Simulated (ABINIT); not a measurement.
# TlBr (Fm-3m): making up for missing bands, part 2 of 2

Aim: few bands, with and without a completion of the sum over empty states, for TlBr (Fm-3m).

ABINIT 10.8.3; LDA and many-body steps on it, plane waves. Known limits of the many-body steps: not at the basis limit; exchange with frozen shells missing; no spin-orbit coupling.

So far. Step 3 (Screening, 4×4×4 mesh, 113 bands, screening to 152.4 eV): Local fields lower ε∞ by 18 %. Step 4 (113 bands): The gap on the mesh goes from 1.96 eV to 3.32 eV, a correction of +1.36 eV.

### Step 6. 19 bands

This step: G0W0 on LDA, plane waves, norm-conserving pseudopotentials.

The input, run.abi:

```
acell 3*1.0 Angstrom
rprim 
  0.000000000000 3.342041763500 3.342041763500
  3.342041763500 -0.000000000000 3.342041763500
  3.342041763500 3.342041763500 0.000000000000
ntypat 2
znucl 81 35
natom 2
typat 1 2
xred 
  0.000000000000 0.000000000000 0.000000000000
  0.500000000000 0.500000000000 0.500000000000
pp_dirpath "pseudos"
pseudos "Tl.upf, Br.upf"
ecut 27
ngkpt 4 4 4
nshiftk 1
shiftk 0 0 0
kptopt 1
chksymbreak 0
istwfk *1
occopt 1
irdwfk 1
optdriver 4
nband 19
gwcalctyp 0
ecutsigx 27
symsigma 1
nkptgw 2
kptgw 
  0.5000000000 0.0000000000 0.0000000000
  0.0000000000 0.0000000000 0.0000000000
bdgw 
  8 13
  8 13
ecuteps 5.6
irdscr 1
ppmodel 1
indata_prefix "in"
outdata_prefix "out"
tmpdata_prefix "tmp"
```

The run is started by

```
$ OMP_NUM_THREADS=1 mpirun -n 4 abinit run.abi > log
```

The log of the run:

```text
.Version 10.8.3 of ABINIT. v10.8.2 released Aug 2026.

 Symmetries : space group Fm -3 m (#225); Bravais cF (face-center cubic)
[... echo of the input left out ...]
== DATASET  1 ==================================================================
-   mpi_nproc: 4, omp_nthreads: 1 (-1 if OMP is not activated)

--- !DatasetInfo
iteration_state: {dtset: 1, }
dimensions: {natom: 2, nkpt: 8, mband: 19, nsppol: 1, nspinor: 1, nspden: 1, mpw: 3389, }
cutoff_energies: {ecut:  27.0, pawecutdg:  -1.0, }
electrons: {nelect:   2.00000000E+01, charge:   0.00000000E+00, occopt:   1.00000000E+00, tsmear:   1.00000000E-02, }

 SIGMA: Calculation of the GW corrections

 Based on a program developped by R.W. Godby, V. Olevano, G. Onida, and L. Reining.
 Incorporated in ABINIT by V. Olevano, G.-M. Rignanese, and M. Torrent.
.Using double precision arithmetic ; gwpc =  8

[... cell and pseudopotentials left out ...]
--------------------------------------------------------------------------------

 ==== K-mesh for the wavefunctions ====
 Number of points in the irreducible wedge :     8
[... list of points left out ...]
 Together with 48 symmetry operations and time-reversal symmetry
 yields    64 points in the full Brillouin Zone.

 ==== Q-mesh for screening function ====
 Number of points in the irreducible wedge :     8
[... list of points left out ...]
 Together with 48 symmetry operations and time-reversal symmetry
 yields    64 points in the full Brillouin Zone.

 vcoul_init : cutoff-mode = AUXILIARY_FUNCTION
 q-points for optical limit:   1
     1)      0.000010    0.000020    0.000030
 setmesh: FFT mesh size selected  =    45x   45x   45
          total number of points  =        91125

 Number of electrons calculated from density =   20.0000; Expected =   20.0000
[...]
number of omega for Sigma on real axis              0
 max omega for Sigma on real axis  [eV]           0.00
 zcut for avoiding poles [eV]                     0.10

 EPSILON^-1 parameters (SCR file):
 dimension of the eps^-1 matrix on file            331
 dimension of the eps^-1 matrix used               331
 number of plane-waves for wavefunctions          3383
 number of bands                                    19
 number of q-points in IBZ                           8
 number of frequencies                               2
 number of real frequencies                          1
 number of imag frequencies                          1

 matrix elements of self-energy operator (all in [eV])

 Perturbative Calculation

--- !SelfEnergy_ee
iteration_state: {dtset: 1, }
kpoint     : [   0.500,    0.000,    0.000, ]
spin       : 1
KS_gap     :    1.960
QP_gap     :    3.011
Delta_QP_KS:    1.051
data: !SigmaeeData |
     Band     E0 <VxcDFT>   SigX SigC(E0)      Z dSigC/dE  Sig(E)    E-E0       E
        8  -0.517 -12.650 -16.233   3.489   0.765  -0.308 -12.722  -0.073  -0.589
        9  -0.517 -12.650 -16.233   3.489   0.765  -0.308 -12.722  -0.073  -0.589
       10   0.887 -13.283 -15.695   2.500   0.795  -0.259 -13.213   0.070   0.957
[...]
--- !SelfEnergy_ee
iteration_state: {dtset: 1, }
kpoint     : [   0.000,    0.000,    0.000, ]
spin       : 1
KS_gap     :    7.607
QP_gap     :    9.300
Delta_QP_KS:    1.692
data: !SigmaeeData |
     Band     E0 <VxcDFT>   SigX SigC(E0)      Z dSigC/dE  Sig(E)    E-E0       E
[...]
12   6.931 -10.130  -6.056  -2.147   0.804  -0.244  -8.581   1.549   8.480
       13   6.931 -10.130  -6.056  -2.147   0.804  -0.244  -8.581   1.549   8.480

== END DATASET(S) ==============================================================
================================================================================

 -outvars: echo values of variables after computation  --------
           etotal      0.0000000000E+00
            nband          19
             nkpt           8
          spgroup         225
 [... the other variables as echoed above ...]

 Calculation completed.
```

Run time: 6.4 s. Hardware: 4 MPI ranks of Arm Neoverse V1, shared host; peak memory 0.72 GiB.

This step gave:

- G0W0 gap on the points computed: 3.011 eV
- starting gap on the mesh: 1.960 eV
- k of the valence top: 0.5, 0, 0
- k of the conduction bottom: 0.5, 0, 0
- Z at the valence top: 0.795
- Z at the conduction bottom: 0.829
- least direct G0W0 gap on the computed points: 3.011 eV

Against G0W0 in ABINIT (4×4×4 mesh, 113 bands, screening to 152.4 eV, Godby-Needs plasmon pole), the gap moves by −0.309 eV.

### Step 7. Screening, 4×4×4 mesh, 19 bands, screening to 152.4 eV

This step: RPA screening on LDA, plane waves, norm-conserving pseudopotentials.

Changes to run.abi since step 6:

```diff
@@ -23,17 +23,10 @@
 irdwfk 1
-optdriver 4
+optdriver 3
 nband 19
-gwcalctyp 0
-ecutsigx 27
-symsigma 1
-nkptgw 2
-kptgw 
-  0.5000000000 0.0000000000 0.0000000000
-  0.0000000000 0.0000000000 0.0000000000
-bdgw 
-  8 13
-  8 13
 ecuteps 5.6
-irdscr 1
-ppmodel 1
+inclvkb 2
+awtr 1
+symchi 1
+gwcomp 1
+gwencomp 1.5
 indata_prefix "in"
```

The log of the run:

```text
.Version 10.8.3 of ABINIT. v10.8.2 released Aug 2026.

 Symmetries : space group Fm -3 m (#225); Bravais cF (face-center cubic)
[... echo of the input left out ...]
== DATASET  1 ==================================================================
-   mpi_nproc: 4, omp_nthreads: 1 (-1 if OMP is not activated)

--- !DatasetInfo
iteration_state: {dtset: 1, }
dimensions: {natom: 2, nkpt: 8, mband: 19, nsppol: 1, nspinor: 1, nspden: 1, mpw: 3389, }
cutoff_energies: {ecut:  27.0, pawecutdg:  -1.0, }
[...]
--------------------------------------------------------------------------------
[... chi0 elements left out ...]
 For q-point:  0.000010 0.000020 0.000030
  dielectric constant =   5.2639
  dielectric constant without local fields =   6.0295

  Average fulfillment of the sum rule on Im[epsilon] for q-point    1 :    162.78  [%]
[... wings left out ...]
  q-point number  2        q = ( 0.250000, 0.000000, 0.000000) [r.l.u.]
--------------------------------------------------------------------------------
[... chi0 elements left out ...]
  Average fulfillment of the sum rule on Im[epsilon] for q-point    2 :    196.86  [%]

 [... 6 further q-points ...]
```

It took 32 s on 4 MPI ranks; peak memory 0.75 GiB; 2.1 min of CPU time.

Numbers from this step:

| Item | Value |
| --- | --- |
| ε∞ with local fields, on this mesh, along the program's q direction | 5.264 |
| the same without local fields | 6.029 |
| plasma frequency | 19.22 eV |
| plane waves in the screening matrix | 331 |

### Step 8. 19 bands, completed

This step: G0W0 on LDA, plane waves, norm-conserving pseudopotentials.

Changes to run.abi since step 7:

```diff
@@ -23,8 +23,17 @@
 irdwfk 1
-optdriver 3
+optdriver 4
 nband 19
+gwcalctyp 0
+ecutsigx 27
+symsigma 1
+nkptgw 2
+kptgw 
+  0.5000000000 0.0000000000 0.0000000000
+  0.0000000000 0.0000000000 0.0000000000
+bdgw 
+  8 13
+  8 13
 ecuteps 5.6
-inclvkb 2
-awtr 1
-symchi 1
+irdscr 1
+ppmodel 1
 gwcomp 1
```

The log of the run:

```text
.Version 10.8.3 of ABINIT. v10.8.2 released Aug 2026.

 Symmetries : space group Fm -3 m (#225); Bravais cF (face-center cubic)
[... echo of the input left out ...]
== DATASET  1 ==================================================================
-   mpi_nproc: 4, omp_nthreads: 1 (-1 if OMP is not activated)

--- !DatasetInfo
iteration_state: {dtset: 1, }
dimensions: {natom: 2, nkpt: 8, mband: 19, nsppol: 1, nspinor: 1, nspden: 1, mpw: 3389, }
cutoff_energies: {ecut:  27.0, pawecutdg:  -1.0, }
[...]
Band     E0 <VxcDFT>   SigX SigC(E0)      Z dSigC/dE  Sig(E)    E-E0       E
[...]
12   6.931 -10.130  -6.056  -3.129   0.815  -0.227  -9.360   0.770   7.701
       13   6.931 -10.130  -6.056  -3.129   0.815  -0.227  -9.360   0.770   7.701

== END DATASET(S) ==============================================================
================================================================================

 -outvars: echo values of variables after computation  --------
           etotal      0.0000000000E+00
            nband          19
             nkpt           8
          spgroup         225
 [... the other variables as echoed above ...]

 Calculation completed.
```

Run time: 6.8 s. Hardware: 4 MPI ranks; peak memory 0.72 GiB.

This step gave:

```
G0W0 gap on the points computed              : 3.491 eV
starting gap on the mesh                     : 1.960 eV
k of the valence top                         : 0.5, 0, 0
k of the conduction bottom                   : 0.5, 0, 0
least direct G0W0 gap on the computed points : 3.491 eV
```

Against G0W0 in ABINIT (4×4×4 mesh, 113 bands, screening to 152.4 eV, Godby-Needs plasmon pole), the gap moves by +0.171 eV.

### Step 9. Screening, 4×4×4 mesh, 46 bands, screening to 152.4 eV

This step: RPA screening on LDA, plane waves, norm-conserving pseudopotentials.

Changes to run.abi since step 8:

```diff
@@ -23,19 +23,8 @@
 irdwfk 1
-optdriver 4
-nband 19
-gwcalctyp 0
-ecutsigx 27
-symsigma 1
-nkptgw 2
-kptgw 
-  0.5000000000 0.0000000000 0.0000000000
-  0.0000000000 0.0000000000 0.0000000000
-bdgw 
-  8 13
-  8 13
+optdriver 3
+nband 46
 ecuteps 5.6
-irdscr 1
-ppmodel 1
-gwcomp 1
-gwencomp 1.5
+inclvkb 2
+awtr 1
+symchi 1
 indata_prefix "in"
```

The log of the run:

```text
.Version 10.8.3 of ABINIT. v10.8.2 released Aug 2026.

 Symmetries : space group Fm -3 m (#225); Bravais cF (face-center cubic)
[... echo of the input left out ...]
== DATASET  1 ==================================================================
-   mpi_nproc: 4, omp_nthreads: 1 (-1 if OMP is not activated)

--- !DatasetInfo
iteration_state: {dtset: 1, }
dimensions: {natom: 2, nkpt: 8, mband: 46, nsppol: 1, nspinor: 1, nspden: 1, mpw: 3389, }
cutoff_energies: {ecut:  27.0, pawecutdg:  -1.0, }
[...]
--------------------------------------------------------------------------------
[... chi0 elements left out ...]
 For q-point:  0.000010 0.000020 0.000030
  dielectric constant =   5.1573
  dielectric constant without local fields =   6.2279

  Average fulfillment of the sum rule on Im[epsilon] for q-point    1 :     53.03  [%]
[... wings left out ...]
  q-point number  2        q = ( 0.250000, 0.000000, 0.000000) [r.l.u.]
--------------------------------------------------------------------------------
[... chi0 elements left out ...]
  Average fulfillment of the sum rule on Im[epsilon] for q-point    2 :     80.31  [%]

 [... 6 further q-points ...]
```

Run time: 13 s. Hardware: 4 MPI ranks; peak memory 0.71 GiB.

Numbers from this step:

```yaml
eps_infinity_with_local_fields_on_this_mesh_along_the_program_s_q_direction: 5.157
the_same_without_local_fields: 6.228
plasma_frequency: 19.22 eV
plane_waves_in_the_screening_matrix: 331
```

### Step 10. 46 bands

This step: G0W0 on LDA, plane waves, norm-conserving pseudopotentials.

Changes to run.abi since step 9:

```diff
@@ -23,8 +23,17 @@
 irdwfk 1
-optdriver 3
+optdriver 4
 nband 46
+gwcalctyp 0
+ecutsigx 27
+symsigma 1
+nkptgw 2
+kptgw 
+  0.5000000000 0.0000000000 0.0000000000
+  0.0000000000 0.0000000000 0.0000000000
+bdgw 
+  8 13
+  8 13
 ecuteps 5.6
-inclvkb 2
-awtr 1
-symchi 1
+irdscr 1
+ppmodel 1
 indata_prefix "in"
```

The log of the run:

```text
.Version 10.8.3 of ABINIT. v10.8.2 released Aug 2026.

 Symmetries : space group Fm -3 m (#225); Bravais cF (face-center cubic)
[... echo of the input left out ...]
== DATASET  1 ==================================================================
-   mpi_nproc: 4, omp_nthreads: 1 (-1 if OMP is not activated)

--- !DatasetInfo
iteration_state: {dtset: 1, }
dimensions: {natom: 2, nkpt: 8, mband: 46, nsppol: 1, nspinor: 1, nspden: 1, mpw: 3389, }
cutoff_energies: {ecut:  27.0, pawecutdg:  -1.0, }
[...]
Band     E0 <VxcDFT>   SigX SigC(E0)      Z dSigC/dE  Sig(E)    E-E0       E
[...]
12   6.931 -10.130  -6.056  -2.873   0.804  -0.244  -9.165   0.965   7.896
       13   6.931 -10.130  -6.056  -2.873   0.804  -0.244  -9.165   0.965   7.896

== END DATASET(S) ==============================================================
================================================================================

 -outvars: echo values of variables after computation  --------
           etotal      0.0000000000E+00
            nband          46
             nkpt           8
          spgroup         225
 [... the other variables as echoed above ...]

 Calculation completed.
```

Run time: 11 s. Hardware: 4 MPI ranks; peak memory 0.83 GiB.

This step gave:

| Property | Result |
| --- | --- |
| G0W0 gap on the points computed | 3.104 eV |
| starting gap on the mesh | 1.960 eV |
| k of the valence top | 0.5, 0, 0 |
| k of the conduction bottom | 0.5, 0, 0 |
| least direct G0W0 gap on the computed points | 3.104 eV |

Against G0W0 in ABINIT (4×4×4 mesh, 113 bands, screening to 152.4 eV, Godby-Needs plasmon pole), the gap moves by −0.216 eV.

### Step 11. Screening, 4×4×4 mesh, 46 bands, screening to 152.4 eV

This step: RPA screening on LDA, plane waves, norm-conserving pseudopotentials.

Changes to run.abi since step 10:

```diff
@@ -23,17 +23,10 @@
 irdwfk 1
-optdriver 4
+optdriver 3
 nband 46
-gwcalctyp 0
-ecutsigx 27
-symsigma 1
-nkptgw 2
-kptgw 
-  0.5000000000 0.0000000000 0.0000000000
-  0.0000000000 0.0000000000 0.0000000000
-bdgw 
-  8 13
-  8 13
 ecuteps 5.6
-irdscr 1
-ppmodel 1
+inclvkb 2
+awtr 1
+symchi 1
+gwcomp 1
+gwencomp 3
 indata_prefix "in"
```

The log of the run:

```text
.Version 10.8.3 of ABINIT. v10.8.2 released Aug 2026.

 Symmetries : space group Fm -3 m (#225); Bravais cF (face-center cubic)
[... echo of the input left out ...]
== DATASET  1 ==================================================================
-   mpi_nproc: 4, omp_nthreads: 1 (-1 if OMP is not activated)

--- !DatasetInfo
iteration_state: {dtset: 1, }
dimensions: {natom: 2, nkpt: 8, mband: 46, nsppol: 1, nspinor: 1, nspden: 1, mpw: 3389, }
cutoff_energies: {ecut:  27.0, pawecutdg:  -1.0, }
[...]
--------------------------------------------------------------------------------
[... chi0 elements left out ...]
 For q-point:  0.000010 0.000020 0.000030
  dielectric constant =   5.2225
  dielectric constant without local fields =   6.2279

  Average fulfillment of the sum rule on Im[epsilon] for q-point    1 :    208.51  [%]
[... wings left out ...]
  q-point number  2        q = ( 0.250000, 0.000000, 0.000000) [r.l.u.]
--------------------------------------------------------------------------------
[... chi0 elements left out ...]
  Average fulfillment of the sum rule on Im[epsilon] for q-point    2 :    224.33  [%]

 [... 6 further q-points ...]
```

Wall time 33 s (4 MPI ranks); peak memory 0.87 GiB; 2.2 min of CPU time.

Numbers from this step:

- ε∞ with local fields, on this mesh, along the program's q direction: 5.223
- the same without local fields: 6.228
- plasma frequency: 19.22 eV
- plane waves in the screening matrix: 331

### Step 12. 46 bands, completed

This step: G0W0 on LDA, plane waves, norm-conserving pseudopotentials.

Changes to run.abi since step 11:

```diff
@@ -23,8 +23,17 @@
 irdwfk 1
-optdriver 3
+optdriver 4
 nband 46
+gwcalctyp 0
+ecutsigx 27
+symsigma 1
+nkptgw 2
+kptgw 
+  0.5000000000 0.0000000000 0.0000000000
+  0.0000000000 0.0000000000 0.0000000000
+bdgw 
+  8 13
+  8 13
 ecuteps 5.6
-inclvkb 2
-awtr 1
-symchi 1
+irdscr 1
+ppmodel 1
 gwcomp 1
```

The log of the run:

```text
.Version 10.8.3 of ABINIT. v10.8.2 released Aug 2026.

 Symmetries : space group Fm -3 m (#225); Bravais cF (face-center cubic)
[... echo of the input left out ...]
== DATASET  1 ==================================================================
-   mpi_nproc: 4, omp_nthreads: 1 (-1 if OMP is not activated)

--- !DatasetInfo
iteration_state: {dtset: 1, }
dimensions: {natom: 2, nkpt: 8, mband: 46, nsppol: 1, nspinor: 1, nspden: 1, mpw: 3389, }
cutoff_energies: {ecut:  27.0, pawecutdg:  -1.0, }
[...]
Band     E0 <VxcDFT>   SigX SigC(E0)      Z dSigC/dE  Sig(E)    E-E0       E
[...]
12   6.931 -10.130  -6.056  -3.236   0.802  -0.246  -9.458   0.672   7.603
       13   6.931 -10.130  -6.056  -3.236   0.802  -0.246  -9.458   0.672   7.603

== END DATASET(S) ==============================================================
================================================================================

 -outvars: echo values of variables after computation  --------
           etotal      0.0000000000E+00
            nband          46
             nkpt           8
          spgroup         225
 [... the other variables as echoed above ...]

 Calculation completed.
```

It took 12 s on 4 MPI ranks; peak memory 0.84 GiB; 47 s of CPU time.

This step gave:

| Property | Result |
| --- | --- |
| G0W0 gap on the points computed | 3.312 eV |
| starting gap on the mesh | 1.960 eV |
| k of the valence top | 0.5, 0, 0 |
| k of the conduction bottom | 0.5, 0, 0 |
| least direct G0W0 gap on the computed points | 3.312 eV |

Against G0W0 in ABINIT (4×4×4 mesh, 113 bands, screening to 152.4 eV, Godby-Needs plasmon pole), the gap moves by −0.008 eV.

### Step 13. The runs together

Times are wall times on 4 MPI ranks of Arm Neoverse V1, shared host, good to a factor of about two. A run's time includes the screening step that it read.

| run | mesh | bands | screening cutoff (eV) | DFT gap (eV) | gap on the mesh (eV) | direct (eV) | ε∞ used | time |
| --- | --- | --- | --- | --- | --- | --- | --- | --- |
| 113 bands | 4×4×4 | 113 | 152.4 | 1.960 | 3.320 | 3.320 | 5.17 | 60 s |
| 19 bands | 4×4×4 | 19 | 152.4 | 1.960 | 3.011 | 3.011 | 5.10 | 12 s |
| 19 bands, completed | 4×4×4 | 19 | 152.4 | 1.960 | 3.491 | 3.491 | 5.26 | 38 s |
| 46 bands | 4×4×4 | 46 | 152.4 | 1.960 | 3.104 | 3.104 | 5.16 | 24 s |
| 46 bands, completed | 4×4×4 | 46 | 152.4 | 1.960 | 3.312 | 3.312 | 5.22 | 45 s |

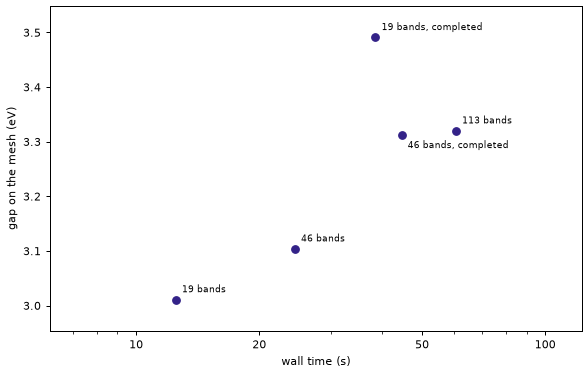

Result against wall time.

### Step 14. What came out

| Property | Result |
| --- | --- |
| 113 bands | 3.320 eV |
| 19 bands | 3.011 eV |
| 19 bands, completed | 3.491 eV |
| 46 bands | 3.104 eV |
| 46 bands, completed | 3.312 eV |

What this shows: 19 bands: −0.309 eV against 113 bands. 19 bands, completed: +0.171 eV against 113 bands. 46 bands: −0.216 eV against 113 bands. 46 bands, completed: −0.008 eV against 113 bands. The row with most bands is itself short of the limit, so it is no exact reference, and agreement of a truncated run with it can be a cancellation between the edges. In the G0W0 runs levels were corrected at 2 k points alone, so a gap called «on the mesh» is the least over those, and an edge elsewhere would be missed. Where an edge is built on 6p states of lead, bismuth or thallium, scalar-relativistic gaps usually stand too wide, by a few tenths to over one eV. The norm-conserving file of at least one element keeps a d shell over frozen s and p shells of the same row. Exchange with those shells is missing from the self-energy, an error of 0.3 to 0.9 eV in cases checked, whose sign depends on which edge lies on those atoms. The many-body steps are scalar-relativistic: spin-orbit coupling is not in them.

[Paths, hosts, dates, memory and timing lines, banners, echoed tables and standing remarks are left out of the program output.]

[Logs are printed without paths, hosts, clocks, repeated set-up lines and the standing remarks that a program may print on its own settings, such as how far it seeks lower states.]

[Runs of the session that timed out or met a known fault of the program may be left out.]

[Hosts, paths, dates, database ids (printed as entryN), source tags and the programs' standing remarks are cut or masked in the printed files.]

[G0W0 gaps are taken among the corrected bands and points alone; a level outside them can change the order at an edge.]

[Where the unnamed code stands beside ABINIT at settings called matched, ABINIT's density can come from a denser mesh and the files from another edition; pairs whose starting gaps differed by over 0.03 eV were left out, so agreement reads better than it is.]
